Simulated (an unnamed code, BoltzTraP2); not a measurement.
# Carriers in WS2 (Tungstenite), part 2 of 3

How do electrons and holes move in WS2 (Tungstenite)? Find the band edges, their curvature and the transport coefficients against doping.

unnamed code; DFT PBEsol+D4, scalar-relativistic, plane waves, PAW.

So far, gap on the ground-state mesh (eV): step 2 (a first look on a coarse mesh) 0.974; step 3 (relaxing the structure) 0.812; step 4 (tight relaxation) 0.811. The relaxed cell has a = 3.131, c = 17.899 Å (conventional setting).

### Step 5. Band mesh and path

A mesh of 18×18×18 points at fixed density shows where the extrema lie and feeds the interpolation.

The input, input.yaml:

```yaml
crystal:
  lattice:
    - [1.5654994936, 0.903841554, 5.9664065407]
    - [-1.5654994936, 0.903841554, 5.9664065407]
    - [0.0, -1.8076831081, 5.9664065407]
  atoms:
    - { symbol: W, position: [0.9993487175, -0.0006512825, -0.0006512825] }
    - { symbol: S, position: [0.7535998049, 0.7535998049, 0.7535998049] }
    - { symbol: S, position: [0.5783514776, 0.5783514776, 0.5783514776] }
kpoints:
  mp_grid: { grid: [12, 12, 12] }
  band_path:
    path:
      - [[0.0, 0.0, 0.0], [-0.5, -0.5, -0.5], [-0.5, -0.18196583, -0.81803417]]
      - [[-0.18196583, 0.18196583, -0.5], [0.0, 0.0, -0.5], [0.0, 0.0, 0.0], [0.0, 0.34098291, -0.34098291]]
      - [[-0.34098291, 0.0, -0.65901709], [-0.5, 0.0, -0.5], [0.0, 0.0, 0.0]]
    npoints: 8
hamiltonian:
  xc: pbesol
  dispersion: d4
scf:
  occupations: { method: gaussian, width: 0.01 }
  n_extra_bands: 9
output:
  eigenvalues: true
  boltztrap: { nscf_kmesh: [18, 18, 18] }
checkpoint:
  read: start.run
  write: ck
  compress: false
  write_wavefunctions: false
  write_every: 100000
```

Command:

```bash
$ dft run input.yaml --threads 2 --pin off --max-ram 5120MiB --backend cpu --events-out ev --progress --plain --runs-dir out
```

Numbers of over 12 decimals in the logs are rounded to 6 here.

The program printed:

```text
Warning: checkpoint.read: basis.xc_grid differs: saved 2, current 1 (points along each axis for each point of the dense box; where the key is left out runs that use forces, runs that use the stress, dielectric runs by a finite field, finite-displacement phonons, runs of phonons.displacement_patterns under a GGA or a meta-GGA, phonons by method: dfpt, dielectric runs by the response, runs on support functions, runs on [...]
[...]
Crystal: 3 atoms, lattice volume = 50.653 Å³
Basis set: ecut = 420 eV, 997 PW (Γ), FFT grids on a1−a3, a2−a3, a3
Bands: 22, of which v1, the nominal top of the filled ones, is band 13 counted from 1 (12 counted from 0)
Symmetry: 6 space group operations
[...]
k-points: 189 of 1728 (time reversal used)
[...]
SCF iter   7: F=-12029.860772 eV  HF=-12029.860772 eV  |F-HF|=3.64e-12  |Δ(HF+E_count)|=  5.46e-12  Δρ=1.22e-8  dr2=7.98e-14  ethr=1.00e-12  ⟨swp⟩=1.0  Hψ=9072  notcnv=0
SCF 1 converged in 7 iterations: F = -12029.860772 eV  dr2 = 7.98e-14
[...]
NSCF: frozen V_eff on 59 k-points
[...]
SCF converged after 7 iterations
Free energy (F): -12029.860772 eV
[...]
Internal energy: -12029.860772 eV  (E = F + TS)
E sigma→0 (E₀):  -12029.860772 eV
Fermi energy:    13.019659 eV
[...]
--- Band table (eV; the first three rows and the last of 189) ---
  k-point 0: bands = [... 9 lower, 10.2278, 10.2278, 11.0822, 11.2427, 14.7317, 14.7317, 15.1022, 15.1022, ... 5 higher]
  k-point 1: bands = [... 9 lower, 9.7874, 10.0297, 11.0532, 11.4045, 14.6429, 14.7664, 14.9119, 15.0390, ... 5 higher]
  k-point 2: bands = [... 9 lower, 9.4401, 9.5746, 10.9735, 11.2528, 14.0226, 14.7659, 14.9558, 15.4443, ... 5 higher]
  k-point 188: bands = [... 9 lower, 8.9479, 10.2829, 10.2829, 12.6141, 14.8324, 14.8324, 14.9304, 14.9304, ... 5 higher]
```

Elapsed: 8.3 s, on 2 threads of AMD EPYC 9R45, shared host; peak memory 0.61 GiB.

The electronic bands at the labelled points (eV, zero at the Fermi level of the run; v1 is the highest filled band, c1 the lowest empty one):

```csv
point,v4,v3,v2,v1,c1,c2,c3,c4
Γ,-2.79,-2.79,-1.94,-1.78,1.71,1.71,2.08,2.08
T,-4.07,-2.74,-2.74,-0.41,1.81,1.81,1.91,1.91
H2,-5.25,-4.70,-3.56,-1.22,0.84,1.92,3.09,4.44
jump to H0,-5.25,-4.70,-3.56,-1.22,0.84,1.92,3.09,4.44
L,-4.73,-3.08,-2.31,-2.23,1.90,2.07,3.16,3.28
Γ,-2.79,-2.79,-1.94,-1.78,1.71,1.71,2.08,2.08
S0,-5.26,-4.59,-3.63,-1.20,0.80,1.93,3.02,4.51
jump to S2,-5.26,-4.59,-3.63,-1.20,0.80,1.93,3.02,4.51
F,-4.60,-3.85,-2.54,-2.10,1.83,2.25,2.69,4.01
Γ,-2.79,-2.79,-1.94,-1.78,1.71,1.71,2.08,2.08
```

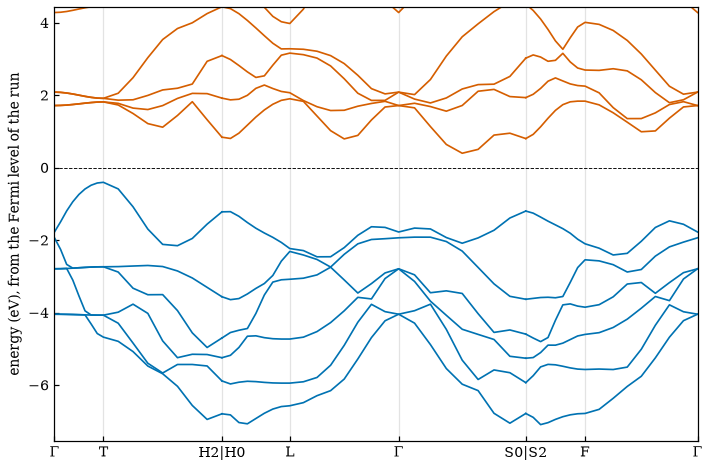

Electronic bands along the path; lines of filled and empty bands in two colours.

The path shows an indirect gap of 0.80 eV (valence top at T, conduction bottom between Γ and S0). The least direct gap is 2.00 eV.

### Step 6. Search between mesh points

An extremum need not lie on a mesh point. Small steps around each candidate give slope and curvature, and a Newton step moves towards the true extremum.

input.yaml, the sections that differ from step 5:

```yaml
kpoints:
  mp_grid: { grid: [12, 12, 12] }
output:
  eigenvalues: true
  eigenstates:
    kpoints:
      - [0.0, 0.166666667, -0.166666667]
      - [0.016220484, 0.150446183, -0.166666667]
      - [0.009364901, 0.176031567, -0.185396468]
      - [0.061819248, 0.228485915, -0.104847418]
      - [0.018091599, 0.161819037, -0.179910636]
      - [0.004847629, 0.148575068, -0.153422697]
      - [0.055182424, 0.198909862, -0.122953857]
      - [-0.032243195, 0.111484243, -0.210379476]
      [... 30 more points cut here ...]
# crystal, hamiltonian, scf, checkpoint: as in step 5
```

The program printed:

```text
[...]
Crystal: 3 atoms, lattice volume = 50.653 Å³
Basis set: ecut = 420 eV, 997 PW (Γ), FFT grids on a1−a3, a2−a3, a3
Bands: 22, of which v1, the nominal top of the filled ones, is band 13 counted from 1 (12 counted from 0)
Symmetry: 6 space group operations
[...]
k-points: 189 of 1728 (time reversal used)
[...]
SCF iter   7: F=-12029.860772 eV  HF=-12029.860772 eV  |F-HF|=3.64e-12  |Δ(HF+E_count)|=  5.46e-12  Δρ=1.22e-8  dr2=7.98e-14  ethr=1.00e-12  ⟨swp⟩=1.0  Hψ=9072  notcnv=0
SCF 1 converged in 7 iterations: F = -12029.860772 eV  dr2 = 7.98e-14
[...]
SCF converged after 7 iterations
Free energy (F): -12029.860772 eV
[...]
Internal energy: -12029.860772 eV  (E = F + TS)
E sigma→0 (E₀):  -12029.860772 eV
Fermi energy:    13.019659 eV
[...]
--- Band table (eV; the first three rows and the last of 189) ---
  k-point 0: bands = [... 9 lower, 10.2278, 10.2278, 11.0822, 11.2427, 14.7317, 14.7317, 15.1022, 15.1022, ... 5 higher]
  k-point 1: bands = [... 9 lower, 9.7874, 10.0297, 11.0532, 11.4045, 14.6429, 14.7664, 14.9119, 15.0390, ... 5 higher]
  k-point 2: bands = [... 9 lower, 9.4401, 9.5746, 10.9735, 11.2528, 14.0226, 14.7659, 14.9558, 15.4443, ... 5 higher]
  k-point 188: bands = [... 9 lower, 8.9479, 10.2829, 10.2829, 12.6141, 14.8324, 14.8324, 14.9304, 14.9304, ... 5 higher]
```

The job ended after 3 s (2 threads; peak memory 0.56 GiB).

### Step 7. Locating the extrema

input.yaml, the sections that differ from step 6:

```yaml
output:
  eigenvalues: true
  eigenstates:
    kpoints:
      - [0.0, 0.181491709, -0.181491709]
      - [0.005406828, 0.176084881, -0.181491709]
      - [0.003121634, 0.184613343, -0.187734977]
      - [0.020606416, 0.202098125, -0.160885293]
      - [0.006030533, 0.179875833, -0.185906366]
      - [0.001615876, 0.175461176, -0.177077053]
      - [0.018394141, 0.192239441, -0.166920773]
      - [-0.010747732, 0.163097568, -0.196062646]
      - [0.016778265, 0.198269974, -0.171335429]
      - [-0.012363608, 0.169128101, -0.200477303]
      - [-0.005406828, 0.186898537, -0.181491709]
      - [-0.003121634, 0.178370076, -0.175248442]
      - [-0.020606416, 0.160885293, -0.202098125]
      - [-0.006030533, 0.183107586, -0.177077053]
      - [-0.001615876, 0.187522242, -0.185906366]
      - [-0.018394141, 0.170743978, -0.196062646]
      - [0.010747732, 0.199885851, -0.166920773]
      - [-0.016778265, 0.164713445, -0.191647989]
      - [0.012363608, 0.193855318, -0.162506116]
# crystal, kpoints, hamiltonian, scf, checkpoint: as in step 6
```

The program printed:

```text
[...]
Crystal: 3 atoms, lattice volume = 50.653 Å³
Basis set: ecut = 420 eV, 997 PW (Γ), FFT grids on a1−a3, a2−a3, a3
Bands: 22, of which v1, the nominal top of the filled ones, is band 13 counted from 1 (12 counted from 0)
Symmetry: 6 space group operations
[...]
k-points: 189 of 1728 (time reversal used)
[...]
--- Band table (eV; the first three rows and the last of 189) ---
  k-point 0: bands = [... 9 lower, 10.2278, 10.2278, 11.0822, 11.2427, 14.7317, 14.7317, 15.1022, 15.1022, ... 5 higher]
  k-point 1: bands = [... 9 lower, 9.7874, 10.0297, 11.0532, 11.4045, 14.6429, 14.7664, 14.9119, 15.0390, ... 5 higher]
  k-point 2: bands = [... 9 lower, 9.4401, 9.5746, 10.9735, 11.2528, 14.0226, 14.7659, 14.9558, 15.4443, ... 5 higher]
  k-point 188: bands = [... 9 lower, 8.9479, 10.2829, 10.2829, 12.6141, 14.8324, 14.8324, 14.9304, 14.9304, ... 5 higher]
[key lines of the parts left out:]
SCF converged after 7 iterations
Free energy (F): -12029.860772 eV
Fermi energy:    13.019659 eV
```

Elapsed: 2.8 s, on 2 threads; peak memory 0.56 GiB.

### Step 8. Curvature at the band edges

Central differences along 13 directions give the curvature at each extremum. Two step lengths are used, which the caption names.

input.yaml, the sections that differ from step 7:

```yaml
output:
  eigenvalues: true
  eigenstates:
    kpoints:
      - [0.0, 0.180780121, -0.180780121]
      - [0.001993256, 0.178786865, -0.180780121]
      - [0.001150807, 0.181930928, -0.183081734]
      - [0.007596665, 0.188376785, -0.173183456]
      - [0.002223188, 0.180184419, -0.182407607]
      - [0.000595701, 0.178556933, -0.179152634]
      - [0.006781098, 0.184742329, -0.175408468]
      - [-0.003962208, 0.173999023, -0.186151774]
      [... 151 more points cut here ...]
# crystal, kpoints, hamiltonian, scf, checkpoint: as in step 7
```

The program printed:

```text
[...]
Crystal: 3 atoms, lattice volume = 50.653 Å³
Basis set: ecut = 420 eV, 997 PW (Γ), FFT grids on a1−a3, a2−a3, a3
Bands: 22, of which v1, the nominal top of the filled ones, is band 13 counted from 1 (12 counted from 0)
Symmetry: 6 space group operations
[...]
k-points: 189 of 1728 (time reversal used)
[...]
SCF iter   7: F=-12029.860772 eV  HF=-12029.860772 eV  |F-HF|=3.64e-12  |Δ(HF+E_count)|=  5.46e-12  Δρ=1.22e-8  dr2=7.98e-14  ethr=1.00e-12  ⟨swp⟩=1.0  Hψ=9072  notcnv=0
SCF 1 converged in 7 iterations: F = -12029.860772 eV  dr2 = 7.98e-14
[...]
SCF converged after 7 iterations
Free energy (F): -12029.860772 eV
[...]
Internal energy: -12029.860772 eV  (E = F + TS)
E sigma→0 (E₀):  -12029.860772 eV
Fermi energy:    13.019659 eV
[...]
--- Band table (eV; the first three rows and the last of 189) ---
  k-point 0: bands = [... 9 lower, 10.2278, 10.2278, 11.0822, 11.2427, 14.7317, 14.7317, 15.1022, 15.1022, ... 5 higher]
  k-point 1: bands = [... 9 lower, 9.7874, 10.0297, 11.0532, 11.4045, 14.6429, 14.7664, 14.9119, 15.0390, ... 5 higher]
  k-point 2: bands = [... 9 lower, 9.4401, 9.5746, 10.9735, 11.2528, 14.0226, 14.7659, 14.9558, 15.4443, ... 5 higher]
  k-point 188: bands = [... 9 lower, 8.9479, 10.2829, 10.2829, 12.6141, 14.8324, 14.8324, 14.9304, 14.9304, ... 5 higher]
```

Wall time 4.2 s (2 threads); peak memory 0.55 GiB.

This step gave:

| Property | Result |
| --- | --- |
| gap | 0.7902 eV |
| least direct gap at the extrema | 2.218 eV |

Principal masses from central differences at 0.008 and 0.03 1/Å; none where several bands meet, where no mass tensor could be fitted or where the gap at the point is too small for a parabola; further search points (duplicates, points on the flank of a listed extremum, points without a mass tensor) are left out. Band extrema:

```csv
band,point,k1,k2,k3,valleys in the zone,degeneracy,E - E_VBM (eV),direct gap there (eV),m1 (m_e),m2 (m_e),m3 (m_e),DOS mass of one valley (m_e),conductivity mass (m_e),non-parabolicity (1/eV)
conduction,"(0,0.18,-0.18)",0,0.1808,-0.1808,6,1,0.7902,2.444,0.393,0.554,0.559,0.496,0.489,-
valence,T,-0.5,-0.5,-0.5,1,1,0,2.218,0.521,0.521,0.835,0.61,0.596,-
```

Cartesian directions of the cell. Directional masses, by row:

```csv
band,point,branch from the edge,offset from the edge (eV),m along 100 (m_e),m along 010 (m_e),m along 001 (m_e),m along 110 (m_e),m along 101 (m_e),m along 011 (m_e),m along 111 (m_e)
conduction,"(0,0.18,-0.18)",1,0,0.551,0.553,0.397,0.554,0.487,0.478,0.519
valence,T,1,0,0.521,0.521,0.832,0.521,0.643,0.642,0.596
```

The refined gap is 0.790 eV, 21 meV under the value on the ground-state mesh, which misses an extremum. Spin–orbit coupling is left out, and with these heavy atoms it can move the edges and change the masses.

(Part 2 of 3 ends here.)

[Launcher and loader lines and one remark on files are left out of these logs.]

[Logs are printed without paths, hosts, clocks, repeated set-up lines and the standing remarks that a program may print on its own settings, such as how far it seeks lower states.]

[Hosts, paths, dates, database ids (printed as entryN), source tags and the programs' standing remarks are cut or masked in the printed files.]
